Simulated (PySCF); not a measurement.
## Localise calculation, with input and output: H₂S₂

- system: H₂S₂
- method: MN12-L/6-311++G(3df,3pd), RKS, dispersion D3(BJ) (PySCF 2.14.0)

The geometry comes from this level: GFN2-xTB.

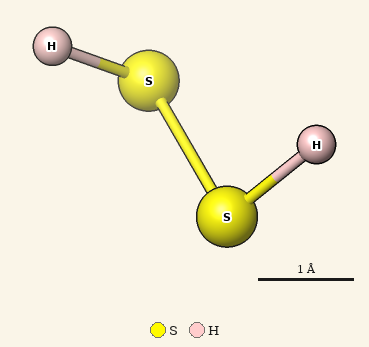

The structure (ball-and-stick view, seen at a tilt). Bond lengths as drawn: H–S 1.34 Å and S–S 2.05 Å.

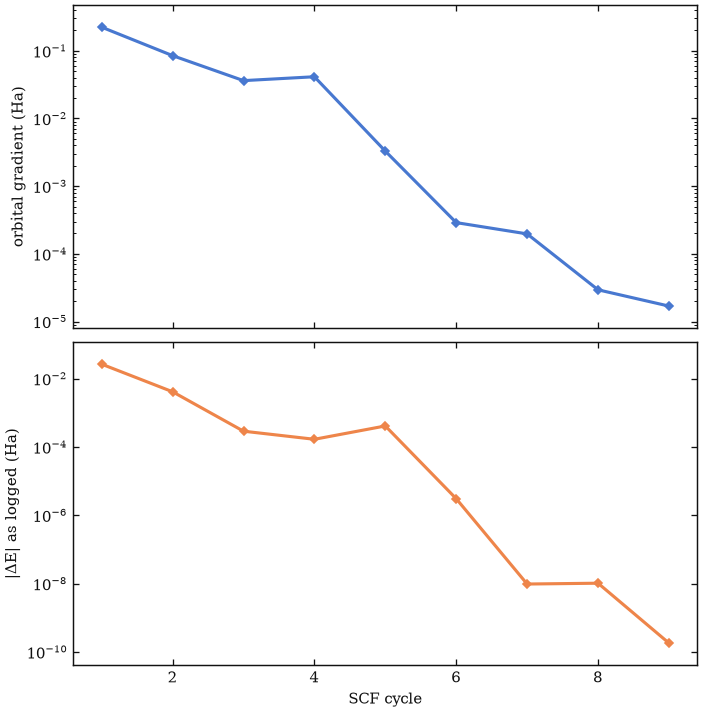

Convergence of the self-consistent field: orbital gradient and size of the energy change against the SCF cycle. The residual falls almost steadily, with no more than small rises.

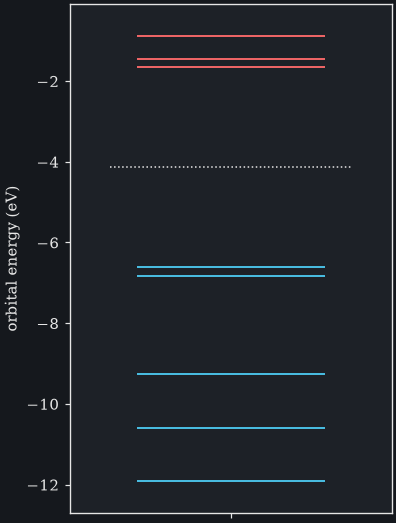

Orbital energies near the frontier; the dotted line parts filled from empty levels, and levels within 0.02 eV of each other stand side by side. Highest filled −6.60 eV, lowest empty −1.66 eV, 4.94 eV apart.

The input that produced these results follows, with the program's output.

## Input file (calc.py)
```python
import numpy
from pyscf import gto, dft, lo

molecule = gto.Mole()
molecule.atom = [
    ('S', (-0.427380, -0.511820, -0.893940)),
    ('S', (-0.422510, 0.717510, 0.740680)),
    ('H', (0.706880, -0.077850, -1.459730)),
    ('H', (0.143010, -0.127830, 1.612990)),
]
molecule.verbose = 4
molecule.spin = 0
molecule.max_memory = 1860
molecule.basis = '6-311++g(3df,3pd)'
molecule.charge = 0
molecule.symmetry = True
molecule.build()

calc0 = dft.RKS(molecule, xc='mn12-l')
calc0.damp = 0.4
calc0.diis_start_cycle = 3
calc0.grids.level = 1
calc0.disp = 'd3bj'
calc0.kernel()

etot = calc0.e_tot
print('Final energy', etot)
occ = calc0.mo_coeff[:, 10:molecule.nelec[0]]
loc = lo.ibo.ibo(molecule, occ)
r1 = numpy.einsum('xij,ip,jp->px', molecule.intor('int1e_r'), loc, loc)
spread = numpy.einsum('ij,ip,jp->p', molecule.intor('int1e_r2'), loc, loc) - (r1 ** 2).sum(1)
centres = r1 * 0.529177
print('orbital  centre (A)  spread (bohr^2)')
for i, (c, s) in enumerate(zip(centres, spread), 1):
    print('%3d %9.4f %9.4f %9.4f %9.4f' % (i, *c, s))
```

Launch command:
```bash
OMP_NUM_THREADS=1 python calc.py
```

## What the program printed
```
PySCF version 2.14.0

[INPUT] num. atoms = 4
[INPUT] num. electrons = 34
[INPUT] charge = 0
[INPUT] spin (= nelec alpha-beta = 2S) = 0
[INPUT] symmetry True subgroup None
[INPUT] Mole.unit = angstrom
[INPUT] Symbol           X                Y                Z      unit          X                Y                Z       unit  Magmom
[INPUT]  1 S     -0.427380000000  -0.511820000000  -0.893940000000 AA   -0.807631151117  -0.967199625075  -1.689301771794 Bohr   0.0
[INPUT]  2 S     -0.422510000000   0.717510000000   0.740680000000 AA   -0.798428184890   1.355897391637   1.399682345943 Bohr   0.0
[INPUT]  3 H      0.706880000000  -0.077850000000  -1.459730000000 AA    1.335809602933  -0.147115178797  -2.758489915811 Bohr   0.0
[INPUT]  4 H      0.143010000000  -0.127830000000   1.612990000000 AA    0.270249733074  -0.241563690503   3.048109341662 Bohr   0.0

nuclear repulsion = 85.5583699658017
point group symmetry = C1
symmetry origin: [0. 0. 0.]
symmetry axis x: [1. 0. 0.]
symmetry axis y: [0. 1. 0.]
symmetry axis z: [0. 0. 1.]
num. orbitals of irrep A = 130
number of shells = 50
number of NR pGTOs = 172
number of NR cGTOs = 130
basis = 6-311++g(3df,3pd)
ecp = {}

******** <class 'pyscf.dft.rks.RKS'> ********
method = RKS
initial guess = minao
damping factor = 0.4
level_shift factor = 0
DIIS = <class 'pyscf.scf.diis.CDIIS'>
diis_start_cycle = 3
diis_space = 8
diis_damp = 0
SCF conv_tol = 1e-09
SCF conv_tol_grad = None
SCF max_cycles = 50
direct_scf = True
direct_scf_tol = 1e-13
XC library pyscf.dft.libxc version 7.0.0
    S. Lehtola, C. Steigemann, M. J.T. Oliveira, and M. A.L. Marques.,  SoftwareX 7, 1–5 (2018)
XC functionals = mn12-l
    R. Peverati and D. G. Truhlar.,  Phys. Chem. Chem. Phys. 14, 13171 (2012)
    R. Peverati and D. G. Truhlar.,  Phys. Chem. Chem. Phys. 14, 13171 (2012)
radial grids:
    Treutler-Ahlrichs [JCP 102, 346 (1995); DOI:10.1063/1.469408] (M4) radial grids

becke partition: Becke, JCP 88, 2547 (1988); DOI:10.1063/1.454033
pruning grids: <function nwchem_prune>
grids dens level: 1
symmetrized grids: True
atomic radii adjust function: <function treutler_atomic_radii_adjust>
small_rho_cutoff = 0
Set gradient conv threshold to 3.16228e-05
Initial guess from minao.
tot grids = 17576
Calc dispersion correction with DFTD3.
Parameters: xc=mn12-l, version=d3bj, atm=False
init E= -797.544468002636
  HOMO = -0.268338416559813  LUMO = -0.0824346872414079  gap/eV = 5.05870
cycle= 1 E= -797.518039024801  delta_E= 0.0264  |g|= 0.223  |ddm|= 1.79
  HOMO = -0.245680079194428  LUMO = -0.0642619815387827  gap/eV = 4.93664
cycle= 2 E= -797.522146128653  delta_E= -0.00411  |g|= 0.0847  |ddm|= 0.188
  HOMO = -0.244210522933041  LUMO = -0.0624717958288325  gap/eV = 4.94536
cycle= 3 E= -797.52243373803  delta_E= -0.000288  |g|= 0.0362  |ddm|= 0.102
  HOMO = -0.239843318468883  LUMO = -0.0599064537946879  gap/eV = 4.89633
cycle= 4 E= -797.522266542672  delta_E= 0.000167  |g|= 0.0413  |ddm|= 0.057
  HOMO = -0.242866960591252  LUMO = -0.0612249018867285  gap/eV = 4.94273
cycle= 5 E= -797.522676741427  delta_E= -0.00041  |g|= 0.00329  |ddm|= 0.0371
  HOMO = -0.242507747348702  LUMO = -0.0610694212562805  gap/eV = 4.93719
cycle= 6 E= -797.522679783026  delta_E= -3.04e-06  |g|= 0.000289  |ddm|= 0.00414
  HOMO = -0.242521842973115  LUMO = -0.0610731845196297  gap/eV = 4.93747
cycle= 7 E= -797.522679792675  delta_E= -9.65e-09  |g|= 0.000197  |ddm|= 0.000632
  HOMO = -0.242516354072538  LUMO = -0.0610685482635264  gap/eV = 4.93745
cycle= 8 E= -797.522679802898  delta_E= -1.02e-08  |g|= 2.94e-05  |ddm|= 0.000203
  HOMO = -0.242517468081871  LUMO = -0.0610685492890119  gap/eV = 4.93748
cycle= 9 E= -797.522679803079  delta_E= -1.8e-10  |g|= 1.69e-05  |ddm|= 6.88e-05
  HOMO = -0.242516069361039  LUMO = -0.0610677312190229  gap/eV = 4.93746
Extra cycle  E= -797.522679802989  delta_E= 8.95e-11  |g|= 2.47e-05  |ddm|= 4.61e-05
converged SCF energy = -797.522679802989
Final energy -797.5226798029892
 Iterative localization: IB/P4/2x2, 8 iter; Final gradient 3.34e-10
orbital  centre (A)  spread (bohr^2)
  1   -0.6631   -0.8980   -0.9193    3.3843
  2   -0.4558    1.1689    0.7176    3.3842
  3   -0.0446    0.1506    1.3097    2.9034
  4    0.3269   -0.2189   -1.2590    2.9027
  5   -0.4622   -0.3694   -0.9208    5.4169
  6   -0.4096    0.0989   -0.0738    4.1282
  7   -0.5233    0.6081    0.7436    5.4162
```

## Results in brief

| quantity | value |
| --- | --- |
| outcome | converged |
| total energy | −797.522680 hartree |
| dispersion energy | −0.000725 hartree |
| basis functions | 130 |
| HOMO | −6.60 eV |
| LUMO | −1.66 eV |
| dipole moment | 1.06 D |
| hardware | 1 thread of AMD EPYC (Zen 3), 24 GiB of memory available, shared host |
| wall time | 3.9 s |
| peak memory | 0.49 GiB |

Settings chosen away from the usual ones: tied set to false; symmetry set to true; damp set to 0.4; grid set to 1.
